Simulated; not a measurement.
# How the lattice of SnP takes up heat

SnP, cubic, space group Fm3̄m (No. 225), with a = 5.449 Å. The phonons behind the curve were computed with PBEsol+D3(BJ) by linear response on a 4 × 4 × 4 mesh of wavevectors (a plane-wave cutoff of 420 eV and 12 × 12 × 12 k-points), at the computed lattice constants.

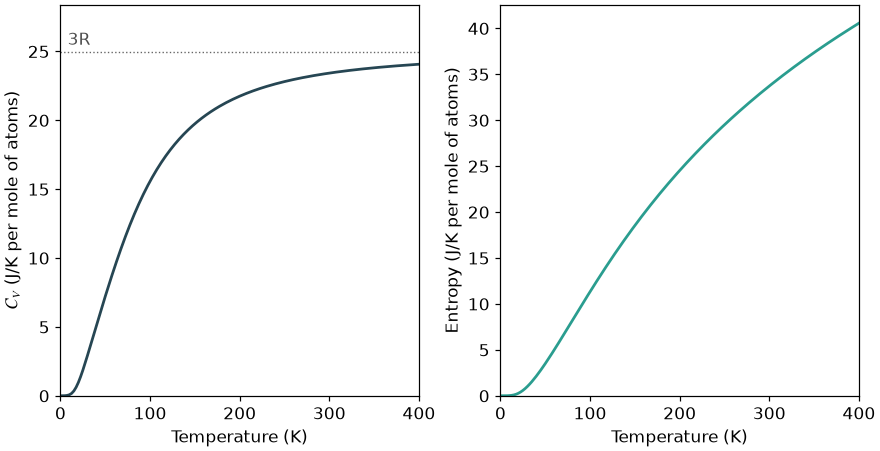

At 300 K the heat capacity is 23.4 J/K per mole of atoms, 94 % of the classical 3R = 24.9. Half of 3R is reached at 78 K and 90 % at 230 K. The highest phonon frequency is 278 cm⁻¹, which corresponds to 401 K: far below that temperature the stiffest modes are hardly excited. The vibrational entropy at 300 K is 33.7 J/K per mole of atoms. All of this is harmonic, at constant volume.

Whether SnP takes this structure at room conditions isn't tested here.

The run (DFPT phonons, PBEsol+D3(BJ), SnP, 2 atoms, k-mesh 12×12×12, cutoff 420 eV, q-mesh 4×4×4) took 6.5 min on 4 threads of Arm Neoverse N1, shared host.
